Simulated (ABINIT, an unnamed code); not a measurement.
**Dysprosium (P6_3/mmc): electron-phonon coupling**

Wanted: the coupling constant λ of Dysprosium (P6_3/mmc) at ambient pressure.

Program: ABINIT 10.8.3. Level of theory: DFT PBE, scalar-relativistic, plane waves, PseudoDojo norm-conserving, 4f in core pseudopotentials. Results are calculated unless marked as measured.

### Step 1. Set-up

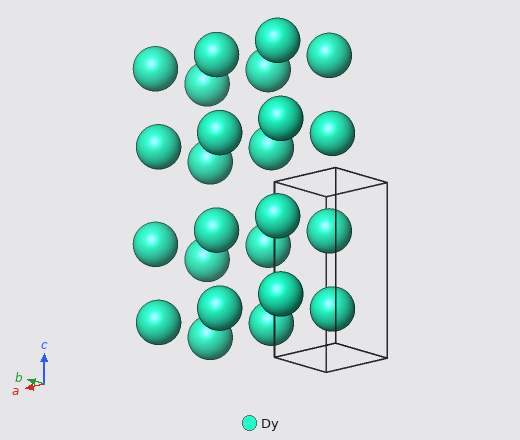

The starting structure, seen from a free direction (dysprosium teal). 3×2×2 cells are drawn.

### Step 2. A first look

A first run with smearing and empty bands tells whether the crystal has a gap, which decides between fixed occupations and smearing later on.

The input, probe.abi:

```
# ground state
tolvrs 1.0d-08
prtden 1
prtwf 1

# basis, mesh and filling
ecut 19.0
ngkpt 6 6 4
nshiftk 1
shiftk 0.0 0.0 0.0
istwfk *1
occopt 7
tsmear 0.005
nband 18
nstep 100
diemac 9.0
prtebands 0
prtgsr 0

# cell and atoms
acell 6.784683705 6.784683705 10.67222829
rprim 
    1.0 0.0 0.0
    -0.5 0.8660254038 0.0
    0.0 0.0 1.0
ntypat 1
znucl 66
natom 2
typat 1 1
xred 
    1/3 2/3 0.25
    2/3 1/3 0.75
pp_dirpath "./pseudo"
pseudos "Dy.upf"
```

Run with:

```console
$ OMP_NUM_THREADS=1 mpirun -n 16 abinit probe.abi > probe.log
```

Numbers of over 12 decimals in the logs are rounded to 6 here.

probe.abo, the main output file:

```text
[banners, grids, parts of the stress and lines that vanish by symmetry left out]
- input  file    -> probe.abi
- output file    -> probe.abo
- root for input  files -> probei
[...]
Symmetries : space group P6_3/m m c (#194); Bravais hP (primitive hexag.)
[...]
mpw =        1701          nfft =       40500          nkpt =          21
[...]
== DATASET  1 ==================================================================
[...]
-    --> not optimal distribution: autoparal keyword recommended in input file <--
[...]
cutoff_energies: {ecut:  19.0, pawecutdg:  -1.0, }
[...]
ETOT  1  -86.774536327497    -8.677E+01 4.422E-02 3.603E+00
 ETOT  2  -86.810285769680    -3.575E-02 2.993E-03 8.928E-02
 ETOT  3  -86.810319192898    -3.342E-05 4.558E-03 1.327E-03
 ETOT  4  -86.810319496122    -3.032E-07 1.084E-03 1.245E-05
 ETOT  5  -86.810319499109    -2.987E-09 6.678E-04 2.811E-07
 ETOT  6  -86.810319499176    -6.719E-11 1.588E-04 1.677E-09
 At SCF step    6       vres2   =  1.68E-09 < tolvrs=  1.00E-08 =>converged.
[...]
sigma(1 1)=  4.49030174E-05  sigma(3 2)=  0.00000000E+00
  sigma(2 2)=  4.49030171E-05  sigma(3 1)=  0.00000000E+00
  sigma(3 3)=  6.32226785E-05  sigma(2 1)=  0.00000000E+00
[...]
convergence: {deltae: -6.719E-11, res2:  1.677E-09, residm:  1.588E-04, diffor: null, }
etotal    :  -8.68103195E+01
[...]
sigma(1 1)=  4.49030174E-05  sigma(3 2)=  0.00000000E+00
  sigma(2 2)=  4.49030171E-05  sigma(3 1)=  0.00000000E+00
  sigma(3 3)=  6.32226785E-05  sigma(2 1)=  0.00000000E+00
[...]
- sigma(1 1)=  1.32109238E+00  sigma(3 2)=  0.00000000E+00
- sigma(2 2)=  1.32109237E+00  sigma(3 1)=  0.00000000E+00
- sigma(3 3)=  1.86007542E+00  sigma(2 1)=  0.00000000E+00
[...]
fcart     -3.9687114982E-29  2.2913366518E-29 -5.1671846471E-26
           strten      4.4903017369E-05  4.4903017120E-05  6.3222678536E-05
================================================================================

[key lines of the parts left out:]
pressure_GPa:  -1.5008E+00
```

Elapsed: 3.7 s, on 16 MPI ranks of Arm Neoverse V1, shared host; 56 s of CPU time.

Numbers from this step:

```
volume per atom   : 31.52 Å³
pressure          : -1.501 GPa
gap on the k-mesh : 0 eV
```

No gap opens on this mesh, so smearing is kept; the printed pressure holds the stress of the finite basis too.

### Step 3. Relaxation

The harmonic expansion needs vanishing forces, and a free crystal bears no stress, so cell and atoms are brought to rest. Stress is more sensitive to the basis than forces are: the last 3 Ha under the cutoff are smoothed with ecutsm, and the cutoff is raised above that of the later runs.

The input, relax.abi:

```
# relaxation
ionmov 2
optcell 2
dilatmx 1.08
ntime 40
tolmxf 1.0d-05
tolvrs 1.0d-14
prtwf 0
prtden 0
chksymtnons 0

# basis, mesh and filling
ecut 25.0
ecutsm 3.0
ngkpt 9 9 6
nshiftk 1
shiftk 0.0 0.0 0.0
istwfk *1
occopt 7
tsmear 0.01
nband 18
nstep 100
diemac 1000000.0
prtebands 0
prtgsr 0

# cell and atoms
acell 6.784683705 6.784683705 10.67222829
rprim 
    1.0 0.0 0.0
    -0.5 0.8660254038 0.0
    0.0 0.0 1.0
ntypat 1
znucl 66
natom 2
typat 1 1
xred 
    1/3 2/3 0.25
    2/3 1/3 0.75
pp_dirpath "./pseudo"
pseudos "Dy.upf"
```

Run with:

```console
$ OMP_NUM_THREADS=1 mpirun -n 16 abinit relax.abi > relax.log
```

relax.abo, the main output file:

```text
[banners, grids, parts of the stress and lines that vanish by symmetry left out]
- input  file    -> relax.abi
- output file    -> relax.abo
- root for input  files -> relaxi
[...]
Symmetries : space group P6_3/m m c (#194); Bravais hP (primitive hexag.)
[...]
mpw =        3225          nfft =       69984          nkpt =          48
[...]
== DATASET  1 ==================================================================
[...]
cutoff_energies: {ecut:  25.0, pawecutdg:  -1.0, }
[...]
ETOT  1  -86.778805720376    -8.678E+01 5.352E-02 6.449E+00
 ETOT  2  -86.814706146211    -3.590E-02 4.067E-03 1.218E-01
 ETOT  3  -86.814733382643    -2.724E-05 1.797E-03 1.810E-03
 ETOT  4  -86.814733576641    -1.940E-07 1.120E-03 3.008E-05
 ETOT  5  -86.814733581189    -4.549E-09 4.094E-04 5.683E-07
[...]
At SCF step   10       vres2   =  1.54E-16 < tolvrs=  1.00E-14 =>converged.
[...]
sigma(1 1)= -9.60320077E-06  sigma(3 2)=  0.00000000E+00
  sigma(2 2)= -9.60320102E-06  sigma(3 1)=  0.00000000E+00
  sigma(3 3)= -8.48952241E-07  sigma(2 1)=  0.00000000E+00
[...]
convergence: {deltae: -6.111E-13, res2:  1.535E-16, residm:  9.156E-05, diffor: null, }
etotal    :  -8.68147336E+01
[...]
ETOT  1  -86.814734683583    -8.681E+01 1.422E-04 7.529E-03
[...]
At SCF step    8       vres2   =  5.37E-16 < tolvrs=  1.00E-14 =>converged.
[...]
sigma(1 1)= -8.62572080E-06  sigma(3 2)=  0.00000000E+00
  sigma(2 2)= -8.62572104E-06  sigma(3 1)=  0.00000000E+00
  sigma(3 3)= -3.11819623E-07  sigma(2 1)=  0.00000000E+00
[...]
convergence: {deltae:  6.395E-13, res2:  5.365E-16, residm:  4.525E-05, diffor: null, }
etotal    :  -8.68147358E+01
[...]
ETOT  1  -86.814660333652    -8.681E+01 2.607E-05 5.588E-01
[...]
At SCF step    9       vres2   =  2.58E-16 < tolvrs=  1.00E-14 =>converged.
[...]
sigma(1 1)= -2.01215211E-07  sigma(3 2)=  0.00000000E+00
  sigma(2 2)= -2.01215455E-07  sigma(3 1)=  0.00000000E+00
  sigma(3 3)=  3.99404059E-06  sigma(2 1)=  0.00000000E+00
[...]
convergence: {deltae:  7.105E-14, res2:  2.584E-16, residm:  2.877E-06, diffor: null, }
etotal    :  -8.68147453E+01
[...]
ETOT  1  -86.814745408089    -8.681E+01 2.885E-04 2.516E-04
[...]
At SCF step    7       vres2   =  1.77E-15 < tolvrs=  1.00E-14 =>converged.
[...]
sigma(1 1)= -6.95640272E-08  sigma(3 2)=  0.00000000E+00
  sigma(2 2)= -6.95642712E-08  sigma(3 1)=  0.00000000E+00
  sigma(3 3)=  3.77676809E-06  sigma(2 1)=  0.00000000E+00
[...]
convergence: {deltae:  3.411E-13, res2:  1.773E-15, residm:  1.073E-06, diffor: null, }
etotal    :  -8.68147455E+01
[...]
ETOT  1  -86.814738339306    -8.681E+01 5.049E-02 3.906E-02
[...]
At SCF step    8       vres2   =  3.85E-15 < tolvrs=  1.00E-14 =>converged.
[...]
sigma(1 1)=  2.71952989E-07  sigma(3 2)=  0.00000000E+00
  sigma(2 2)=  2.71952745E-07  sigma(3 1)=  0.00000000E+00
  sigma(3 3)=  3.09905601E-07  sigma(2 1)=  0.00000000E+00
[...]
convergence: {deltae: -1.705E-13, res2:  3.851E-15, residm:  2.397E-07, diffor: null, }
etotal    :  -8.68147468E+01
[...]
ETOT  1  -86.814746683478    -8.681E+01 1.357E-06 6.263E-04
[...]
ETOT  6  -86.814746776697     8.384E-13 5.623E-08 2.283E-13
 ETOT  7  -86.814746776697    -6.963E-13 2.390E-08 1.184E-15
 At SCF step    7       vres2   =  1.18E-15 < tolvrs=  1.00E-14 =>converged.
[...]
sigma(1 1)=  5.03360742E-08  sigma(3 2)=  0.00000000E+00
  sigma(2 2)=  5.03358298E-08  sigma(3 1)=  0.00000000E+00
  sigma(3 3)=  3.14594458E-08  sigma(2 1)=  0.00000000E+00
[...]
convergence: {deltae: -6.963E-13, res2:  1.184E-15, residm:  2.390E-08, diffor: null, }
etotal    :  -8.68147468E+01
[...]
At Broyd/MD step   6, gradients are converged :
[...]
sigma(1 1)=  5.03360742E-08  sigma(3 2)=  0.00000000E+00
  sigma(2 2)=  5.03358298E-08  sigma(3 1)=  0.00000000E+00
  sigma(3 3)=  3.14594458E-08  sigma(2 1)=  0.00000000E+00
[...]
- sigma(1 1)=  1.48093843E-03  sigma(3 2)=  0.00000000E+00
- sigma(2 2)=  1.48093124E-03  sigma(3 1)=  0.00000000E+00
- sigma(3 3)=  9.25568852E-04  sigma(2 1)=  0.00000000E+00
[...]
fcart     -9.8889563278E-30 -5.7093915978E-30 -0.0000000000E+00
           strten      5.0336074174E-08  5.0335829826E-08  3.1459445847E-08
================================================================================

[key lines of the parts left out:]
pressure_GPa:  -1.2958E-03
Total energy (etotal) [Ha]= -8.68147467766973E+01
```

It took 34 s on 16 MPI ranks.

Relaxation path:

| step | energy less that of the first step (eV) | largest force (eV/Å) | volume (Å³) |
| --- | --- | --- | --- |
| 1 | 0.0000 | 0.0000 | 63.04 |
| 2 | -0.0001 | 0.0000 | 63.08 |
| 3 | -0.0003 | 0.0000 | 63.41 |
| 4 | -0.0003 | 0.0000 | 63.41 |
| 5 | -0.0004 | 0.0000 | 63.37 |
| 6 | -0.0004 | 0.0000 | 63.36 |

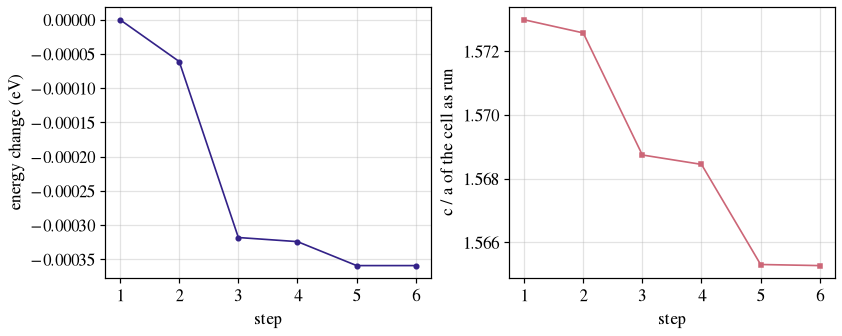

Energy and cell shape along the relaxation.

| conventional cell, symmetrised | before | after | change |
| --- | --- | --- | --- |
| a (Å) | 3.590 | 3.602 | +0.3 % |
| b (Å) | 3.590 | 3.602 | +0.3 % |
| c (Å) | 5.647 | 5.638 | -0.2 % |
| volume (Å³/atom) | 31.52 | 31.68 | +0.5 % |

The relaxed structure:

```cif
data_structure
_symmetry_space_group_name_H-M 'P 1'
_symmetry_Int_Tables_number 1
_cell_length_a 3.6022
_cell_length_b 3.6022
_cell_length_c 5.6385
_cell_angle_alpha 90.000
_cell_angle_beta 90.000
_cell_angle_gamma 120.000
_cell_volume 63.36
loop_
_atom_site_label
_atom_site_type_symbol
_atom_site_fract_x
_atom_site_fract_y
_atom_site_fract_z
_atom_site_occupancy
Dy1 Dy 0.33333 0.66667 0.25000 1
Dy2 Dy 0.66667 0.33333 0.75000 1
```

Read from the output:

```
volume per atom : 31.68 Å³
pressure        : -0.001296 GPa
```

The volume changes by +0.5 % in this run and stands +0.5 % from the first cell.

### Step 4. Ground state

The response is built on these wavefunctions, so the potential is converged far more tightly than an energy would need. Smearing stays on, as the first look found no gap above 0.3 eV.

The input, gs.abi:

```
# ground state
tolvrs 1.0d-16
prtden 1
prtwf 1

# basis, mesh and filling
ecut 19.0
ngkpt 12 12 6
nshiftk 1
shiftk 0.0 0.0 0.0
istwfk *1
occopt 7
tsmear 0.01
nband 18
nstep 100
diemac 1000000.0
prtebands 0
prtgsr 0

# cell and atoms
acell 6.807202737 6.807202737 10.65514636
rprim 
    1.0 0.0 0.0
    -0.5 0.8660254038 0.0
    0.0 0.0 1.0
ntypat 1
znucl 66
natom 2
typat 1 1
xred 
    1/3 2/3 0.25
    2/3 1/3 0.75
pp_dirpath "./pseudo"
pseudos "Dy.upf"
```

Run with:

```console
$ OMP_NUM_THREADS=1 mpirun -n 16 abinit gs.abi > gs.log
```

gs.abo, the main output file:

```text
[banners, grids, parts of the stress and lines that vanish by symmetry left out]
- input  file    -> gs.abi
- output file    -> gs.abo
- root for input  files -> gsi
[...]
Symmetries : space group P6_3/m m c (#194); Bravais hP (primitive hexag.)
[...]
mpw =        1725          nfft =       40500          nkpt =          76
[...]
== DATASET  1 ==================================================================
[...]
cutoff_energies: {ecut:  19.0, pawecutdg:  -1.0, }
[...]
ETOT  1  -86.780388294969    -8.678E+01 3.960E-02 3.841E+00
 ETOT  2  -86.811820421716    -3.143E-02 1.478E-02 6.488E-02
 ETOT  3  -86.811846335786    -2.591E-05 1.154E-03 7.644E-04
 ETOT  4  -86.811846470826    -1.350E-07 7.871E-04 1.438E-05
 ETOT  5  -86.811846474553    -3.727E-09 2.743E-04 2.566E-07
[...]
ETOT 10  -86.811846474614     6.253E-13 8.159E-05 2.519E-16
 ETOT 11  -86.811846474615    -5.400E-13 9.092E-05 8.031E-17
 At SCF step   11       vres2   =  8.03E-17 < tolvrs=  1.00E-16 =>converged.
[...]
sigma(1 1)=  5.81388891E-05  sigma(3 2)=  0.00000000E+00
  sigma(2 2)=  5.81388888E-05  sigma(3 1)=  0.00000000E+00
  sigma(3 3)=  5.76928915E-05  sigma(2 1)=  0.00000000E+00
[...]
convergence: {deltae: -5.400E-13, res2:  8.031E-17, residm:  9.092E-05, diffor: null, }
etotal    :  -8.68118465E+01
[...]
sigma(1 1)=  5.81388891E-05  sigma(3 2)=  0.00000000E+00
  sigma(2 2)=  5.81388888E-05  sigma(3 1)=  0.00000000E+00
  sigma(3 3)=  5.76928915E-05  sigma(2 1)=  0.00000000E+00
[...]
- sigma(1 1)=  1.71050517E+00  sigma(3 2)=  0.00000000E+00
- sigma(2 2)=  1.71050516E+00  sigma(3 1)=  0.00000000E+00
- sigma(3 3)=  1.69738347E+00  sigma(2 1)=  0.00000000E+00
[...]
fcart      1.9777912655E-29 -3.4256349586E-29  5.1754684832E-26
           strten      5.8138889060E-05  5.8138888813E-05  5.7692891510E-05
================================================================================

[key lines of the parts left out:]
pressure_GPa:  -1.7061E+00
```

The job ended after 8.5 s (16 MPI ranks; 2.2 min of CPU time).

Numbers from this step:

| Property | Result |
| --- | --- |
| pressure | -1.706 GPa |

The cell stands at -1.7 GPa: the relaxation ran with a smoothed and higher cutoff and on another k mesh.

(Part 1 of 6 ends here.)

[Host names and launcher messages were left out of these logs when they were recorded.]

[Logs are printed without paths, hosts, clocks, repeated set-up lines and the standing remarks that a program may print on its own settings, such as how far it seeks lower states.]

[Hosts, paths, dates, database ids (printed as entryN), source tags and the programs' standing remarks are cut or masked in the printed files.]
